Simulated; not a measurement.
# Al2O3 (R-3c):P_O, thermodynamic levels from a 80-atom cell

Charge states of P_O in Al2O3 (R-3c), set against the band edges. Model: a cell of 80 host atoms with 1 O taken out and 1 P put in.

Main program and level: unnamed code; place-levels on PBEsol runs: charge-transition levels and formation energies with image-charge correction and potential alignment at the atomic sites; PAW set soft_1.

Experimental background.

For Al2O3, alpha (corundum) (high-purity reference sample), “Multi-petahertz electron interference in Cr:Al2O3 solid-state material” (2018, pmc:5906618) quotes earlier work: band gap (optical band gap of host from absorption) 8.7 eV [literature value quoted for a high-purity sample; optical absorption edge, temperature …].

This is a report of a sequence of runs, with most program output left out.

## (1) The starting structure

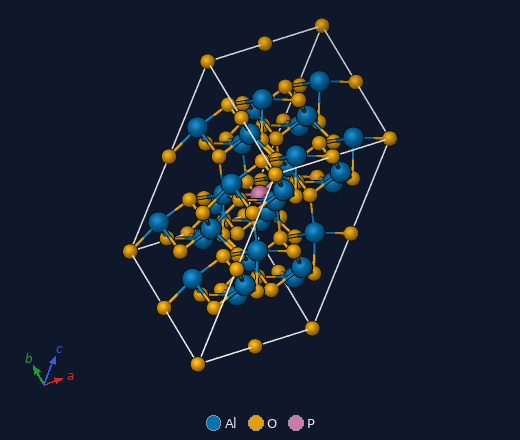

The starting structure, seen from a free direction (aluminium blue, oxygen orange, phosphorus pink). Bonds to atoms that aren't drawn are left out. Some periodic images of atoms are drawn too.

The cell holds 80 atoms: 32 Al, 47 O and 1 P. Cell: a = 10.278 Å, b = 10.278 Å, c = 10.278 Å, α = 55.3°, β = 55.3°, γ = 55.3°. It derives from Al2O3 (space group R-3c). Nearest the centre at fractional (0.625, 0.278, 0.472): P49 at 0.00 Å, Al2 at 1.86 Å, Al41 at 1.86 Å, Al53 at 1.97 Å, Al54 at 1.97 Å, O16 at 2.53 Å, O80 at 2.53 Å, O58 at 2.62 Å.

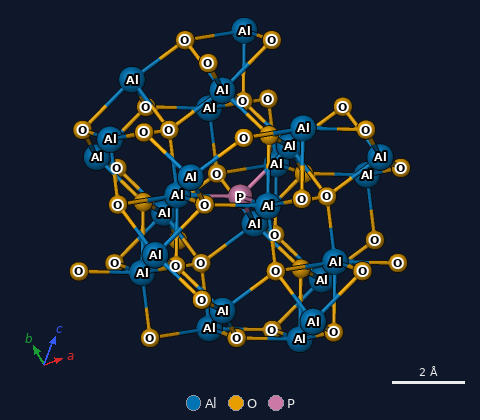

The atoms within 5 Å of the centre.

Known beforehand: the electronic dielectric constant, (3.29, 3.29, 3.26), and the static one, (9.66, 9.66, 11.75), from a response run on this crystal (DFPT, PBEsol) at that run's own cell.

The cell's shortest repeat is 9.5 Å.

## (2) What was run first

Levels follow from differences of total energies between charge states, each relaxed by itself.

Each atom starts 0.05 Å or so off its site in a random direction: a symmetric start keeps its symmetry, and would miss off-centre moves and Jahn–Teller distortions. Forces are taken at one point at (¼, ¼, ¼). The cell holds 1 electron more than the neutral one, with a uniform background that keeps it neutral on the whole.

The sampling was tested on the host first: at the k-points planned (1x1x1 shifted 0.25 0.25 0.25) its energy lies 0.004 eV an atom from the dense-mesh value, under the bound of 0.02 eV set for this test; that bounds the host's error, not the defect's.

One state's input; the others differ in charge, spin, start and seed, and in occupations where the table says so.

qm1.relax/input.yaml reads:

```yaml
crystal:
  lattice:
    - [4.77330533, 2.75586912, 8.67524507]
    - [-4.77330533, 2.75586912, 8.67524507]
    - [0.0, -5.51173823, 8.67524507]
  atoms:
    - { symbol: Al, position: [0.3239766, 0.3239766, 0.3239766] }
    - { symbol: Al, position: [0.4260234, 0.4260234, 0.4260234] }
[... 8 atom lines left out ...]
    - { symbol: Al, position: [0.3239766, 0.3239766, 0.8239766] }
[... 4 atom lines left out ...]
    - { symbol: O, position: [0.47208415, 0.125, 0.77791585] }
[... 1 atom line left out ...]
    - { symbol: O, position: [0.375, 0.22208415, 0.52791585] }
[... 1 atom line left out ...]
    - { symbol: O, position: [0.27791585, 0.47208415, 0.625] }
[... 5 atom lines left out ...]
    - { symbol: O, position: [0.47208415, 0.625, 0.27791585] }
[... 14 atom lines left out ...]
    - { symbol: Al, position: [0.8239766, 0.3239766, 0.3239766] }
[... 3 atom lines left out ...]
    - { symbol: O, position: [0.72208415, 0.02791585, 0.375] }
    - { symbol: O, position: [0.97208415, 0.125, 0.27791585] }
    - { symbol: O, position: [0.52791585, 0.375, 0.22208415] }
[... 1 atom line left out ...]
    - { symbol: P, position: [0.625, 0.27791585, 0.47208415] }
    - { symbol: O, position: [0.77791585, 0.47208415, 0.125] }
[... 2 atom lines left out ...]
    - { symbol: Al, position: [0.5739766, 0.0739766, 0.5739766] }
    - { symbol: Al, position: [0.6760234, 0.1760234, 0.6760234] }
[... 2 atom lines left out ...]
    - { symbol: O, position: [0.52791585, 0.375, 0.72208415] }
    - { symbol: O, position: [0.875, 0.22208415, 0.52791585] }
[... 3 atom lines left out ...]
    - { symbol: Al, position: [0.9260234, 0.9260234, 0.4260234] }
[... 2 atom lines left out ...]
    - { symbol: O, position: [0.72208415, 0.52791585, 0.375] }
[... 7 atom lines left out ...]
    - { symbol: Al, position: [0.5739766, 0.5739766, 0.5739766] }
[... 6 atom lines left out ...]
    - { symbol: O, position: [0.77791585, 0.97208415, 0.625] }
  host:
    repeats: [2, 2, 2]
    atoms:
      - { symbol: Al, position: [0.6479532, 0.6479532, 0.6479532] }
      - { symbol: Al, position: [0.8520468, 0.8520468, 0.8520468] }
      # ... 8 more atoms of the perfect host
total_charge: -1
basis:
  ecutwfc: 420
  xc_grid: 2
hamiltonian:
  xc: pbesol
  pseudopotentials: { kind: paw, paw: { folder: soft_1 }, xc_functional: pbe }
kpoints:
  mp_grid: { grid: [1, 1, 1], shift: [0.25, 0.25, 0.25] }
scf:
  occupations: { method: fixed }
  max_iter: 100
output:
  forces: true
  charged_corrections:
    epsilon: [3.29, 3.29, 3.26]
    static_epsilon: [9.66, 9.66, 11.75]
    defect_position: [0.625, 0.277916, 0.472084]
relax:
  f_tol: 0.02
  max_steps: 80
  random_displacement: { amplitude: 0.05, seed: 4403 }
checkpoint:
  write: "../qm1.relax.run"
  compress: false
  write_wavefunctions: true
  write_every: 100000
```

Run with:

```bash
$ dft run input.yaml --threads 4 --pin off --max-ram 7536MiB --backend cpu --events-out ev --progress --plain --runs-dir out
```

Defect states can disperse in a cell of this size, so the energy is taken again at a 2×2×2 shifted mesh, on the relaxed structure.

The run of this state that the levels use, under PBEsol:

qm1.point/input.yaml reads:

```yaml
crystal:
  checkpoint: "../qm1.relax.run"
  host: checkpoint
total_charge: -1
basis:
  ecutwfc: 420
  xc_grid: 2
hamiltonian:
  xc: pbesol
  pseudopotentials: { kind: paw, paw: { folder: soft_1 }, xc_functional: pbe }
kpoints:
  mp_grid: { grid: [2, 2, 2], shift: [0.5, 0.5, 0.5] }
scf:
  occupations: { method: fermi_dirac, width: 0.01 }
  max_iter: 100
output:
  forces: true
  eigenvalues: true
  charged_corrections:
    epsilon: [3.29, 3.29, 3.26]
    static_epsilon: [9.66, 9.66, 11.75]
    defect_position: [0.625, 0.277916, 0.472084]
  eigenstates: { localisation: true }
  populations: true
  band_densities: [{ bands: [v1, v1] }, { bands: [c1, c1] }]
  write_density: true
  write_potential: true
  volumetric_format: npy
  elf: true
checkpoint:
  read: "../qm1.relax.run"
  write: "../qm1.point.run"
  compress: false
  write_wavefunctions: false
  write_every: 100000
```

Relaxations under PBEsol at one point at (¼, ¼, ¼); times on 4 threads of Arm Neoverse N1, shared host:

| charge | moment (μB) | occupations | outcome | steps | largest displacement against the far atoms (Å) | time |
| --- | --- | --- | --- | --- | --- | --- |
| −1 | 0 | fixed | converged | 7 | 0.30 | 97 s |
| 0 | 1 | fixed | converged | 6 | 0.34 | 3 min |
| +1 | 0 | fixed | converged | 13 | 0.60 | 3.1 min |
| +1 | 2 | fixed | converged | 7 | 0.38 | 3.5 min |

Single points under PBEsol at a 2×2×2 shifted mesh; times on 4 threads of Arm Neoverse N1, shared host:

| charge | moment (μB) | occupations | outcome | time |
| --- | --- | --- | --- | --- |
| −1 | 0 | fermi-dirac | converged | 1.8 min |
| 0 | 1 | fermi-dirac | converged | 3.9 min |
| +1 | 0 | fermi-dirac | converged | 1.9 min |
| +1 | 2 | fermi-dirac | converged | 4.1 min |

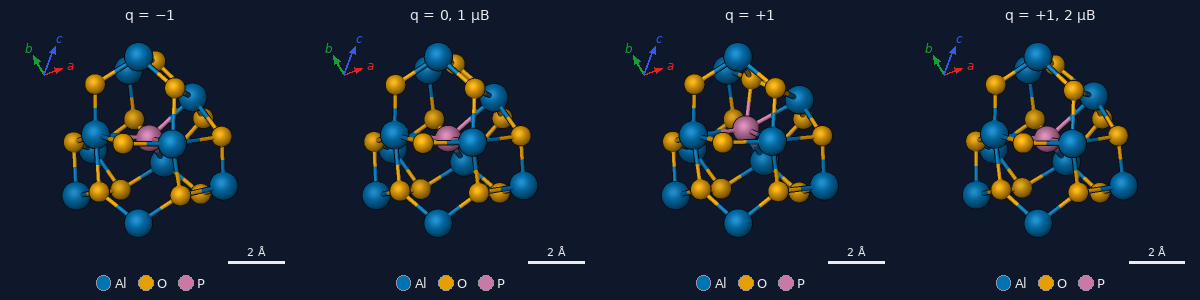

The structures near the centre after relaxation with PBEsol, by charge.

Distances (Å) from P49 to the nearest atoms after relaxation with PBEsol:

| charge | moment (μB) | 1. | 2. | 3. | 4. | 5. | 6. |
| --- | --- | --- | --- | --- | --- | --- | --- |
| −1 | 0 | Al 2.09 | Al 2.09 | Al 2.17 | Al 2.17 | O 2.75 | O 2.75 |
| 0 | 1 | Al 2.11 | Al 2.11 | Al 2.23 | Al 2.24 | O 2.73 | O 2.73 |
| +1 | 0 | O 1.85 | Al 2.12 | Al 2.17 | Al 2.20 | Al 2.35 | O 2.62 |
| +1 | 2 | Al 2.13 | Al 2.13 | Al 2.32 | Al 2.33 | O 2.65 | O 2.65 |

## (3) Placing the levels, PBEsol

A charged cell interacts with its images and the background, and its potential has another zero than the host's. place-levels removes the first by a point-charge model, screened by the static dielectric constant since the ions have relaxed around the charge, and the second by comparing potentials at atoms far from the defect.

The host is a run of the defect-free crystal in the same cutoffs, grids and k-points, so that basis and sampling errors cancel in part in the differences. The host is run in a cell of 10 atoms on a matching mesh. Its band edges are searched through the zone by a band path, so the gap is smaller than, or equal to, that on the mesh. Chemical potentials are energies per atom of O (O2 molecule) and P (black phosphorus), run with the same functional and cutoff.

levels.point.yaml reads:

```yaml
host:
  run: host.point.run
states: [qm1.point.run, q0_M1.point.run, qp1.point.run, qp1_M2.point.run]
geometry_from:
  qm1.point.run: qm1.relax.run
  q0_M1.point.run: q0_M1.relax.run
  qp1.point.run: qp1.relax.run
  qp1_M2.point.run: qp1_M2.relax.run
  host.point.run: host.relax.run
chemical_potentials:
  O:
    energy: -558.291301
    dataset: <sha256 of the dataset>
  P:
    energy: -740.035429
    dataset: "<sha256 of the dataset>"
epsilon: [3.29, 3.29, 3.26]
static_epsilon: [9.66, 9.66, 11.75]
vertical:
  - { from: qm1.point.run, to: qm1.point_neutral.run }
  - { from: qp1.point.run, to: qp1.point_neutral.run }
  - { from: qp1_M2.point.run, to: qp1_M2.point_neutral.run }
```

Run with:

```bash
$ dft place-levels levels.point.yaml -- --threads 4 --pin off --max-ram 7536MiB
```

Run time: 0.7 s. Hardware: 4 threads of Arm Neoverse N1, shared host.

Levels between the charges placed, in eV above the valence top:

|  | gap (eV) | (+1/0) | (0/−1) |
| --- | --- | --- | --- |
| PBEsol | 6.04 | 2.62 | 3.28 |

Corrections by state:

| charge | moment (μB) | image terms and alignment (eV) | band filling (eV) | ε used | over the lowest of its charge, as the program ranks them, band filling apart (eV) |
| --- | --- | --- | --- | --- | --- |
| +1 | 0.0 | 0.321 | - | principal values (9.66, 9.66, 11.75) | 0.000 |
| 0 | 1.0 | 0.000 | - | - | 0.000 |
| −1 | 0.0 | 0.080 | - | principal values (9.66, 9.66, 11.75) | 0.000 |
| +1 | 2.0 | 0.365 | - | principal values (9.66, 9.66, 11.75) | 0.655 |

The charged structures listed were also run neutral, and place-levels reads from each pair, by the potential or the spins, how wide the charge is by which they differ; that can be the carrier of either run.

| charge | rms radius (Å) | spread where it is widest against the cell (Å) | wide from (Å) | reading |
| --- | --- | --- | --- | --- |
| +1 | 1.9 | 1.43 | 1.36 | wide |
| −1 | 1.5 | 0.92 | 1.36 | narrow |

The neutral runs of these pairs need not share the spin of the lowest neutral state, and very wide values only mean spread over the cell.

From the program's caveats on the states, each cut to its opening words:

- charge +1: it parts from the run at its places by a charge that spreads by about 1.4 Å along one vector (1.4 Å or more is wide), by its potential at epsilon [3.29, 3.29, [...]
- charge +1: its alignment with the host at atomic sites is doubtful: the mean over the far sites moves by +0.0573 eV from their farther parts to their nearer, more than [...]
- charge +1: its displacements don't fall off away from the defect: farther atoms stand 0.035 Å off the host's places
- charge −1: its displacements don't fall off away from the defect: farther atoms stand 0.019 Å off the host's places
- charge +1 (2 μB): its displacements don't fall off away from the defect: farther atoms stand 0.018 Å off the host's places

The host's formation energy from the elements is -3.093 eV per atom; it sets how far the chemical potentials can move.

Limit set by the element alone; other compounds of these elements are not counted. Chemical potentials from the elements' reference states: Al 0.00 eV, O -5.15 eV, P 0.00 eV. Formation energies (Al-rich), with the Fermi level at the valence top and at the conduction bottom (gap 6.04 eV):

| charge | at valence top (eV) | at conduction bottom (eV) | correction included (eV) |
| --- | --- | --- | --- |
| +1 | 2.89 | 8.93 | 0.32 |
| 0 | 5.51 | 5.51 | 0.00 |
| −1 | 8.79 | 2.75 | 0.08 |

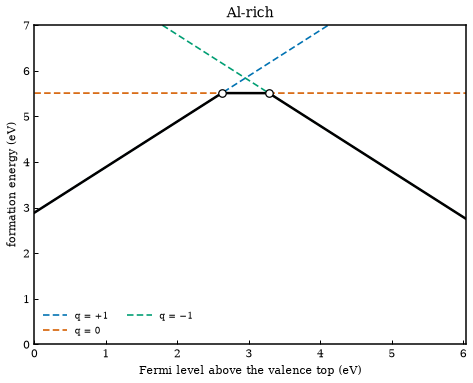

Formation energy against Fermi level; the thick line follows the lowest charge state and circles mark the transition levels.

Limit set by the element alone; other compounds of these elements are not counted. Chemical potentials from the elements' reference states: O 0.00 eV, Al -7.73 eV, P 0.00 eV. Formation energies (O-rich), with the Fermi level at the valence top and at the conduction bottom (gap 6.04 eV):

| charge | at valence top (eV) | at conduction bottom (eV) | correction included (eV) |
| --- | --- | --- | --- |
| +1 | 8.04 | 14.08 | 0.32 |
| 0 | 10.67 | 10.67 | 0.00 |
| −1 | 13.95 | 7.91 | 0.08 |

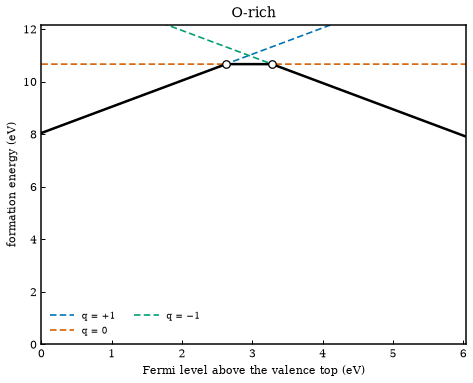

Formation energy against Fermi level; the thick line follows the lowest charge state and circles mark the transition levels.

## (4) Effect of the sampling

The relaxations' own energies give the levels at their sampling, for comparison.

levels.relax_mesh.yaml reads:

```yaml
host:
  run: host.relax.run
states: [qm1.relax.run, q0_M1.relax.run, qp1.relax.run, qp1_M2.relax.run]
chemical_potentials:
  O:
    energy: -558.291301
    dataset: <sha256 of the dataset>
  P:
    energy: -740.035429
    dataset: "<sha256 of the dataset>"
```

Run with:

```bash
$ dft place-levels levels.relax_mesh.yaml -- --threads 4 --pin off --max-ram 7536MiB
```

It took 0.21 s on 4 threads.

Levels between neighbouring charges, in eV above the valence top:

|  | gap (eV) | (+1/0) | (0/−1) |
| --- | --- | --- | --- |
| one point at (¼, ¼, ¼) | 6.04 | 2.64 | 3.29 |
| a 2×2×2 shifted mesh | 6.04 | 2.62 | 3.28 |

Going from one point at (¼, ¼, ¼) to a 2×2×2 shifted mesh moves the levels that carry no band-filling term by up to 0.02 eV and formation energies against the elements by up to 0.02 eV.

## (5) Summary of results

| Quantity | Value |
| --- | --- |
| gap of the host | 6.04 eV (PBEsol) |
| level (plus 1/0) | 2.62 eV above the valence top |
| level (0/minus 1) | 3.28 eV above the valence top |
| lowest of the charges placed, just above the valence top (0.02 eV) | +1 |
| lowest of the charges placed, just below the conduction bottom (0.02 eV) | −1 |
| lowest formation energy at mid-gap of the charges run, Al-rich | 5.51 eV |
| lowest formation energy at mid-gap of the charges run, O-rich | 10.67 eV |

**Reading.** Of the charges placed (−1, 0 and +1), the lowest changes at 2.62 eV (+1/0) and 3.28 eV (0/−1) above the valence top, in a gap of 6.04 eV. Charges above +1 and below −1 were not placed, so these runs say nothing of levels that involve them. States placed: +1 at 0 μB and 2 μB; 0 at 1 μB; −1 at 0 μB. Other spin states or structures, where not listed, weren't placed. P is taken at its element; compounds, which aren't counted here, bound the chemical potentials and would shift these formation energies. Going from one point at (¼, ¼, ¼) to a 2×2×2 shifted mesh moves the levels that carry no band-filling term by up to 0.02 eV and formation energies against the elements by up to 0.02 eV. The program doubts the alignment of potentials for at least one state, a sign that the cell is small. What this leaves open: PBEsol makes the gap too small and tends to spread out bound carriers; where a gas molecule sets a chemical potential or the host's formation energy, its binding is uncorrected.

Calculation against experiment:

| quantity | measured | PBEsol |
| --- | --- | --- |
| band gap (least gap of the host; the measured gap is an optical one, which needn't be the least gap) (eV) | 8.7 | 6.04 (-2.66 eV) |

Measured values from pmc:5906618 (2018).

**Verdict.** The band gap is off by -2.66 eV: a clear miss. Local and semilocal functionals usually give gaps below the measured ones. An optical gap can lie under the band gap by the exciton's binding. Zero-point and thermal motion shift the measured gap.

[Logs are printed without paths, hosts, clocks, repeated set-up lines and the standing remarks that a program may print on its own settings, such as how far it seeks lower states.]

[Hosts, paths, dates, database ids (printed as entryN), source tags and the programs' standing remarks are cut or masked in the printed files.]

[Where a table of states has a column of steps, it counts the stored structures, which are thinned; the runs took as many ionic steps or more.]

[A defect's name tells the site on which it was built; relaxed atoms can leave that site.]

[For some hosts the program warned that the k-mesh of the response run may be too coarse for force constants and the static dielectric constant; such warnings are not shown here.]
